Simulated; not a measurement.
# Geometry relaxation, with input and output: TiNi (part 1 of 2)

- system: TiNi (P-1, 4 atoms in the cell)
- method: DFT PBEsol, scalar-relativistic, plane waves, PAW, spin-polarised

The structure derives from a Materials Project entry. Figures and captions count atoms from 1; the log counts them from 0 in places.

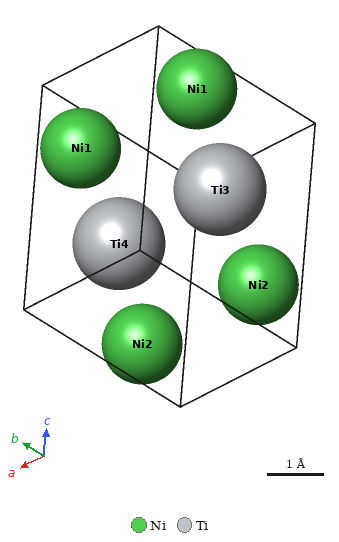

*The starting structure (spheres-only view of the cell of the calculation, seen at an oblique angle; atoms are numbered from 1 in the order of the input).*

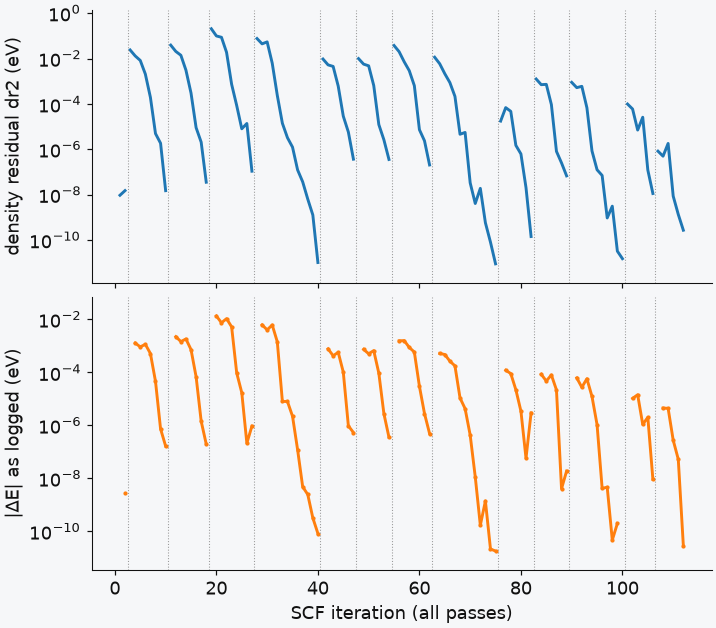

*Convergence of the self-consistent field: density residual dr2 and size of the energy change against the SCF iteration. The dotted lines part the SCF passes of the relaxation: geometry steps, rejected trials and re-solves on a re-selected basis.*

The 14 passes take 2 to 13 iterations each, 112 in all.

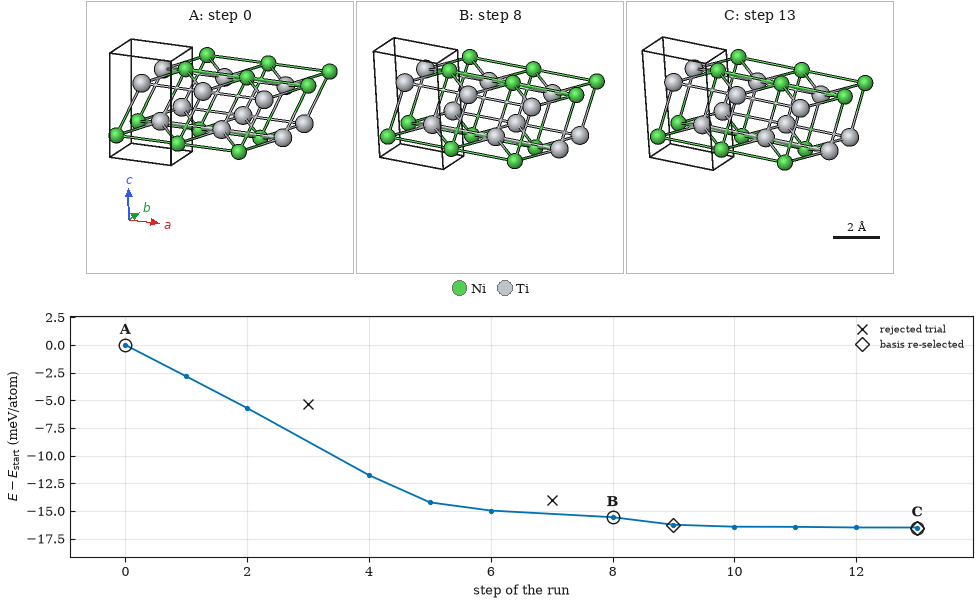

*Frames of the relaxation (ball-and-stick view of the cell of the calculation, repeated 3 × 2 × 1, seen slightly off an axis) above the curves, on which the letters mark them (the first geometry is step 0 here and step 1 in the log).*

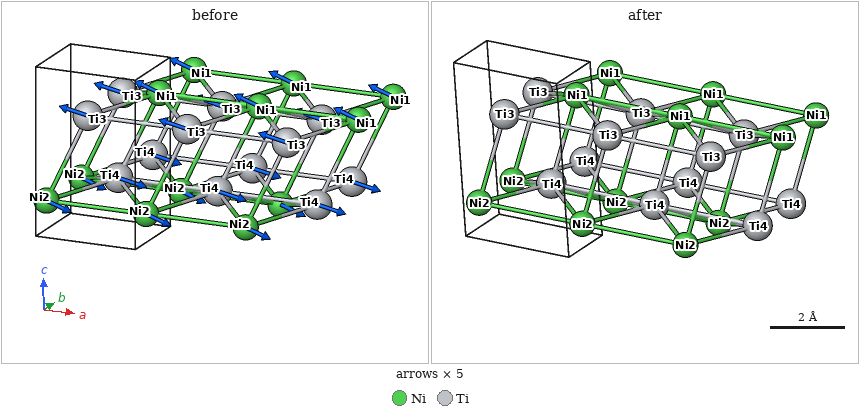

*Before (left) and after (right) the relaxation, at one scale (ball-and-stick view of the cell of the calculation, repeated 3 × 2 × 1, seen slightly off an axis). The blue arrows give the displacements (without the part carried along by the change of the cell), magnified 5 times.*

The largest moves relative to the cell, 0.17 Å, are those of Ti3 and Ti4. Largest moves by element: Ti 0.17 Å, Ni 0.16 Å. The drawn cell changes at constant volume: a 2.800 → 2.925 Å (+4.5 %), b 4.171 → 3.988 Å (−4.4 %), c 4.671 → 4.787 Å (+2.5 %), α 90.1° → 90.0°, β 95.6° → 103.5°. Distances before and after: Ni1–Ni1 2.800 → 2.925 Å, Ti3–Ti3 2.800 → 2.925 Å, Ni1–Ni2 2.669 → 2.544 Å, Ni1–Ti4 2.646 → 2.560 Å. The space group (tolerance 0.01 Å) goes from P-1 (No. 2) to P2_1/m (No. 11). After 11 geometry steps the energy has fallen by 16.5 meV per atom. The largest force component goes from 0.26 to 0.0016 eV/Å. The pressure goes from −6.50 to −3.39 GPa. The line search rejected the trial steps at points 3, 7 (counted from 0) and went back. The basis was re-selected once at an unchanged geometry, which shifts the energy a little without any move. The energy change given includes the shifts at the re-selections in mid-walk, which come without any move. A last SCF at the same geometry on a re-selected plane-wave basis shifts the energy by next to nothing (0.0 meV per atom). (Atoms are counted from 1 in the order of the input.)

The input that produced these results follows, with the program's output.

The input
```yaml
crystal:
  lattice:
    - [2.7998853322, 0.0, 0.0]
    - [-0.0013089997, 4.1710889342, 0.0]
    - [-0.4518588922, -0.0090649912, 4.6490620534]
  atoms:
    - { symbol: Ni, position: [0.979041, 0.75054, 0.821953], spin: 0.05 }
    - { symbol: Ni, position: [0.020959, 0.24946, 0.178047], spin: 0.05 }
    - { symbol: Ti, position: [0.435392, 0.250447, 0.711678] }
    - { symbol: Ti, position: [0.564608, 0.749553, 0.288322] }
basis:
  ecutwfc: 420
  ecutrho_ratio: 4
kpoints:
  mp_grid: { grid: [12, 8, 8] }
hamiltonian:
  xc: pbesol
scf:
  occupations: { method: gaussian, width: 0.05 }
  lower_state_search: "off"
output:
  forces: true
  stress: true
  eigenvalues: true
  populations: true
magnetization:
  spin_polarized: true
relax:
  f_tol: 0.02
  max_steps: 40
  cell: { stress_tol: 0.2, fix: [volume] }
checkpoint:
  read: start.run
  write: ck
  compress: false
  write_wavefunctions: false
  write_every: 100000
```

Launched with:
```bash
dft run input.yaml --threads 4 --pin off --max-ram 9216MiB --backend cpu --events-out ev --progress --plain --runs-dir out
```

Log
```
Warning: checkpoint.read: spin seed differs: saved ad8ddecaf5f9…, current 0d2f6392dab1…; the loaded state replaces the seed-built initial guess (but the starting_ns of a DFT+U solve that opens without the state's occupation matrices), so the run may converge into the producing seed's basin, or, where the symmetry group that follows from this deck's starting moments and starting_ns does not hold the saved magnetisation, lose that magnetisation at its first build. Where atoms have moved since the state was saved, this difference can also decide whether moments are moved with them. A self-consistent run of this deck without the state starts from its starting moments and, under a DFT+U term, its starting_ns
Engine: dft, x86_64-unknown-linux-gnu
Pseudopotentials: kind: paw
Pseudopotential: Ni, paw, valence charge 18, recommended cutoff 420 eV (normal), Ni.paw
Pseudopotential: Ti, paw, valence charge 12, recommended cutoff 420 eV (normal), Ti.paw
Functional definition: PBEsol
  exchange = pbesol_x
  correlation = pbesol_c
Crystal: 4 atoms, lattice volume = 54.294 Å³
Basis set: ecut = 420 eV, 1061 PW (Γ), exchange–correlation on 40×60×64 points (8 copies of the dense FFT grid, shifted against one another)
Bands: 37, of which v1, the nominal top of the filled ones, is band 30 counted from 1 (29 counted from 0)
Symmetry: 2 space group operations
Space group: P-1 (ITA 2), of the structure as read, at distance tolerance 3.8e-5 Å
Magnetic group: BNS 2.4 (UNI 4), of the structure as read, at distance tolerance 3.8e-5 Å
k-points: 388 of 768
Non-local potential: Ni, projectors of the file, l = 0: 3, l = 1: 2, l = 2: 3, l = 3: 1
Non-local potential: Ti, projectors of the file, l = 0: 3, l = 1: 2, l = 2: 3, l = 3: 1
PAW form: soft (Blöchl's): semilocal exchange-correlation on the pseudo side does not see the compensation charge
PAW frozen core: Ni, regenerated for the run's functional, and the local potential with it (the file was generated under x = pbe(κ = 0.804, μ = 0.2195149727645171), c = pbe(β = 0.06672455060314922))
PAW frozen core: Ti, regenerated for the run's functional, and the local potential with it (the file was generated under x = pbe(κ = 0.804, μ = 0.2195149727645171), c = pbe(β = 0.06672455060314922))
PAW one-centre angular grid: Ni, 590 points (default); XC on 64 Gauss nodes
PAW one-centre angular grid: Ti, 590 points (default); XC on 64 Gauss nodes
Initial density: read from a saved state, or passed on in memory by an earlier SCF of this step, an earlier step, the calling program or the single point that the run made first
Stability of the state it starts from, as read at its close in the collinear treatment: not read negative (Ritz values of 1 − χ₀K, real part plus size of imaginary part, from 0.28 to 0.64, by its mixing steps under the symmetry group of the SCF that read it); its run was given moments
Starting moments: Σ|m| = 0.1 μB on 2 of 4 sites; this step starts from the density that it was given
Initial wavefunctions: pseudopotential atomic-orbital guess
Functional: x = pbesol(κ = 0.804, μ = 0.12345679012345678), c = pbesol(β = 0.046)
iter 1 solved again at ethr=1.46e-8 eV; its pass at ethr=3.10e-3 eV (dr2=8.76e-6 eV) is discarded
SCF iter   1: F=—  HF=-16559.328950 eV  |F-HF|=—  |Δ(HF+E_count)|=         —  Δρ=2.54e-6 (↑2.49e-6 ↓2.54e-6)  dr2=9.48e-9  dr2_m=2.09e-11  M=-0.000 μB ∫|m|=0.000 μB  β_m=0.30  ethr=1.46e-8  ⟨swp⟩=3.2  Hψ=172510  notcnv=0
preconditioner: auto → Kerker (q_TF=auto, 2.774 Å⁻¹)  [metal: Δε(μ)=0.004 eV  Ē_g=3.888 eV  σ=0.050 eV  W_gap=0.04  n_scr=20 (ndim 8)  ℏωp=26.7 eV  f_vac=0.000  D(μ)=4.26/eV (n_scr^D=50)]
spin=Collinear: Kerker preconditioning applied to the charge; magnetization (m = ρ↑ − ρ↓) channel mixes plain (no charge-response kernel on spin).
SCF iter   2: F=-16559.328950 eV  HF=-16559.328950 eV  |F-HF|=1.49e-8  |Δ(HF+E_count)|=   2.86e-9  Δρ=2.85e-6 (↑2.85e-6 ↓2.76e-6)  dr2=1.52e-8  dr2_m=1.78e-11  M=-0.000 μB ∫|m|=0.000 μB  ethr=1.58e-11  ⟨swp⟩=6.0  Hψ=95822  notcnv=0
WARN: the starting moments were not kept: the SCF closed with an absolute magnetisation of 2.4e-5 μB, where they sum to 0.1 μB in size (2 sites). That is at most 0.1 of that sum. Measured as dr2_m measures the in/out step, that magnetisation stands 1.3e-10 eV from none, at or under the dr2_threshold of 1.0e-7 eV: it is no larger than a step whose dr2_m would equal this threshold. The system may hold no moment; this SCF shows only that its start led to no more than that. This SCF took its magnetisation from a saved state (the deck's checkpoint.read, a session's seed or a resume), or from the single point or search that the run made first, and not from the starting moments. Where the run's atoms have moved since that state, how it is taken is a key of its own (checkpoint.density_extrapolation: follow_atoms, where typed, takes the whole of its magnetisation to them with its atoms, but for some exceptions; the density_extrapolation keyword of a session's seed is the same key). To be rid of a resumed run's state, run its deck in a fresh run directory. To be rid of the state of a single point that the run made first, give starting moments in the input or, where a deck that gives them still makes one, type scf.lower_state_search: off. To try another start, run it without that state.
SCF 1 converged in 2 iterations: F = -16559.328950 eV  dr2 = 1.52e-8
  greatest PAW one-centre occupation: 1.000 electrons in one spin orbital (limit 2), on the Ni atom at site 1 (counted from 0), in its partial waves of l = 1
relax step   1: F+E_penalty+E_count = -16559.32894957 eV  Δ(F+E_penalty+E_count) = +0.000e0 eV  max|allowed force component| = 2.554e-1 eV/Å  Δτ_max = 0.0000 Å  P = -6.495 GPa  Ω = 54.294 Å³  fix = [volume]  reactions: volume -6.495 GPa  (2 SCF iters, dr2 threshold 1.00e-7 eV, accepted)
Basis set: ecut = 420 eV, 1063 PW (Γ), exchange–correlation on 40×60×64 points (8 copies of the dense FFT grid, shifted against one another)
Initial density: handed on by an earlier stage of this run
Initial wavefunctions: those handed on with the density
iter 1 solved again at ethr=4.18e-5 eV; its pass at ethr=3.10e-3 eV (dr2=2.51e-2 eV) is discarded
SCF iter   1: F=—  HF=-16559.344218 eV  |F-HF|=—  |Δ(HF+E_count)|=         —  Δρ=2.60e-3 (↑2.59e-3 ↓2.60e-3)  dr2=2.40e-2  dr2_m=1.47e-5  M=-0.000 μB ∫|m|=0.000 μB  β_m=0.30  ethr=4.18e-5  ⟨swp⟩=2.0  Hψ=118110  notcnv=0
preconditioner: auto → Kerker (q_TF=auto, 2.774 Å⁻¹)  [metal: Δε(μ)=0.001 eV  Ē_g=3.926 eV  σ=0.050 eV  W_gap=0.02  n_scr=20 (ndim 8)  ℏωp=26.7 eV  f_vac=0.000  D(μ)=4.18/eV (n_scr^D=46)]
spin=Collinear: Kerker preconditioning applied to the charge; magnetization (m = ρ↑ − ρ↓) channel mixes plain (no charge-response kernel on spin).
SCF iter   2: F=—  HF=-16559.342928 eV  |F-HF|=—  |Δ(HF+E_count)|=   1.29e-3  Δρ=2.71e-3 (↑2.71e-3 ↓2.71e-3)  dr2=1.31e-2  dr2_m=7.20e-6  M=-0.000 μB ∫|m|=0.000 μB  β_m=0.27  ethr=4.00e-5  ⟨swp⟩=2.0  Hψ=37025  notcnv=0
SCF iter   3: F=—  HF=-16559.342008 eV  |F-HF|=—  |Δ(HF+E_count)|=   9.20e-4  Δρ=1.36e-3 (↑1.36e-3 ↓1.36e-3)  dr2=8.27e-3  dr2_m=4.94e-6  M=-0.000 μB ∫|m|=0.000 μB  β_m=0.29  ethr=2.18e-5  ⟨swp⟩=2.1  Hψ=38638  notcnv=0
SCF iter   4: F=—  HF=-16559.340857 eV  |F-HF|=—  |Δ(HF+E_count)|=   1.15e-3  Δρ=6.05e-4 (↑6.04e-4 ↓6.05e-4)  dr2=2.08e-3  dr2_m=8.79e-7  M=-0.000 μB ∫|m|=0.000 μB  β_m=0.38  ethr=1.38e-5  ⟨swp⟩=1.0  Hψ=28712  notcnv=0
SCF iter   5: F=—  HF=-16559.340339 eV  |F-HF|=—  |Δ(HF+E_count)|=   5.18e-4  Δρ=1.67e-4 (↑1.67e-4 ↓1.67e-4)  dr2=1.95e-4  dr2_m=4.15e-9  M=-0.000 μB ∫|m|=0.000 μB  β_m=0.51  ethr=3.47e-6  ⟨swp⟩=2.0  Hψ=38775  notcnv=0
SCF iter   6: F=—  HF=-16559.340293 eV  |F-HF|=—  |Δ(HF+E_count)|=   4.62e-5  Δρ=4.69e-5 (↑4.64e-5 ↓4.69e-5)  dr2=4.96e-6  dr2_m=3.12e-9  M=-0.000 μB ∫|m|=0.000 μB  β_m=0.73  ethr=3.25e-7  ⟨swp⟩=2.0  Hψ=39588  notcnv=0
SCF iter   7: F=—  HF=-16559.340292 eV  |F-HF|=—  |Δ(HF+E_count)|=   7.40e-7  Δρ=2.89e-5 (↑2.89e-5 ↓2.89e-5)  dr2=1.86e-6  dr2_m=3.68e-11  M=-0.000 μB ∫|m|=0.000 μB  β_m=0.82  ethr=8.27e-9  ⟨swp⟩=2.2  Hψ=40265  notcnv=0
SCF iter   8: F=-16559.340292 eV  HF=-16559.340292 eV  |F-HF|=2.85e-9  |Δ(HF+E_count)|=   1.66e-7  Δρ=3.21e-6 (↑3.21e-6 ↓3.21e-6)  dr2=1.51e-8  dr2_m=9.73e-12  M=-0.000 μB ∫|m|=0.000 μB  ethr=6.67e-10  ⟨swp⟩=3.0  Hψ=88401  notcnv=0
the starting moments were not kept: the SCF closed with an absolute magnetisation of 4.3e-6 μB, where they sum to 0.1 μB in size (2 sites). That is at most 0.1 of that sum. Measured as dr2_m measures the in/out step, that magnetisation stands 4.1e-12 eV from none, at or under the dr2_threshold of 4.0e-7 eV: it is no larger than a step whose dr2_m would equal this threshold.
SCF 2 converged in 8 iterations: F = -16559.340292 eV  dr2 = 1.51e-8
relax step   2: F+E_penalty+E_count = -16559.34029181 eV  Δ(F+E_penalty+E_count) = -1.134e-2 eV  max|allowed force component| = 1.181e-1 eV/Å  Δτ_max = 0.0283 Å  P = -5.889 GPa  Ω = 54.294 Å³  energy of the carried Pulay correction = -1.822e-18 eV  fix = [volume]  reactions: volume -5.889 GPa  (8 SCF iters, dr2 threshold 4.00e-7 eV, accepted)
[... from here on the SCF iterations and repeated set-up lines of each step are left out, up to the last step ...]
SCF 3 converged in 8 iterations: F = -16559.351741 eV  dr2 = 3.56e-8
relax step   3: F+E_penalty+E_count = -16559.35174123 eV  Δ(F+E_penalty+E_count) = -1.145e-2 eV  max|allowed force component| = 9.153e-2 eV/Å  Δτ_max = 0.0282 Å  P = -5.053 GPa  Ω = 54.294 Å³  energy of the carried Pulay correction = -1.822e-18 eV  fix = [volume]  reactions: volume -5.053 GPa  (8 SCF iters, dr2 threshold 4.00e-7 eV, accepted)
SCF 4 converged in 9 iterations: F = -16559.350375 eV  dr2 = 1.09e-7
relax step   4: F+E_penalty+E_count = -16559.35037495 eV  Δ(F+E_penalty+E_count) = +1.366e-3 eV  max|allowed force component| = 5.375e-1 eV/Å  Δτ_max = 0.0944 Å  P = -2.116 GPa  Ω = 54.294 Å³  energy of the carried Pulay correction = +3.645e-18 eV  fix = [volume]  (9 SCF iters, dr2 threshold 4.00e-7 eV, rejected (line search))
SCF 5 converged in 13 iterations: F = -16559.375985 eV  dr2 = 1.03e-11
relax step   5: F+E_penalty+E_count = -16559.37598506 eV  Δ(F+E_penalty+E_count) = -2.424e-2 eV  max|allowed force component| = 9.672e-2 eV/Å  Δτ_max = 0.0339 Å  P = -4.130 GPa  Ω = 54.294 Å³  energy of the carried Pulay correction = +2.041e-16 eV  fix = [volume]  reactions: volume -4.130 GPa  (13 SCF iters, accepted)
SCF 6 converged in 7 iterations: F = -16559.385816 eV  dr2 = 3.68e-7
relax step   6: F+E_penalty+E_count = -16559.38581619 eV  Δ(F+E_penalty+E_count) = -9.831e-3 eV  max|allowed force component| = 1.309e-1 eV/Å  Δτ_max = 0.0328 Å  P = -3.455 GPa  Ω = 54.294 Å³  energy of the carried Pulay correction = -1.822e-18 eV  fix = [volume]  reactions: volume -3.455 GPa  (7 SCF iters, dr2 threshold 4.00e-7 eV, accepted)
SCF 7 converged in 7 iterations: F = -16559.388778 eV  dr2 = 3.58e-7
relax step   7: F+E_penalty+E_count = -16559.38877836 eV  Δ(F+E_penalty+E_count) = -2.962e-3 eV  max|allowed force component| = 1.220e-1 eV/Å  Δτ_max = 0.0275 Å  P = -3.412 GPa  Ω = 54.294 Å³  energy of the carried Pulay correction = -5.467e-18 eV  fix = [volume]  reactions: volume -3.412 GPa  (7 SCF iters, dr2 threshold 4.00e-7 eV, accepted)
SCF 8 converged in 8 iterations: F = -16559.385020 eV  dr2 = 2.05e-7
relax step   8: F+E_penalty+E_count = -16559.38502016 eV  Δ(F+E_penalty+E_count) = +3.758e-3 eV  max|allowed force component| = 1.587e-1 eV/Å  Δτ_max = 0.0486 Å  P = -3.976 GPa  Ω = 54.294 Å³  energy of the carried Pulay correction = -5.467e-18 eV  fix = [volume]  (8 SCF iters, dr2 threshold 4.00e-7 eV, rejected (line search))
SCF 9 converged in 13 iterations: F = -16559.391177 eV  dr2 = 9.00e-12
relax step   9: F+E_penalty+E_count = -16559.39117745 eV  Δ(F+E_penalty+E_count) = -2.399e-3 eV  max|allowed force component| = 7.530e-3 eV/Å  Δτ_max = 0.0216 Å  P = -3.652 GPa  Ω = 54.294 Å³  energy of the carried Pulay correction = -1.822e-18 eV  fix = [volume]  reactions: volume -3.652 GPa  (13 SCF iters, accepted)
SCF 10 converged in 7 iterations: F = -16559.393898 eV  dr2 = 1.44e-10
relax step  10: F+E_penalty+E_count = -16559.39389826 eV  Δ(F+E_penalty+E_count) = -2.721e-3 eV  max|allowed force component| = 8.057e-3 eV/Å  Δτ_max = 0.0000 Å  P = -3.491 GPa  Ω = 54.294 Å³  fix = [volume]  reactions: volume -3.491 GPa  stress off target by 3.32e-1 GPa on what of the cell is left free  SCF on the basis re-selected at this cell (its energy is not comparable with the rows above)  (7 SCF iters)
SCF 11 converged in 7 iterations: F = -16559.394611 eV  dr2 = 6.78e-8
```

The PBEsol fixed-volume relaxation behind this (4 atoms in its input) took 2.9 min of wall time on 4 threads of Intel Xeon Gold 6455B (Sapphire Rapids), with a peak memory of 1.4 GiB. The host was shared, so the time is rough. The program was a development build.
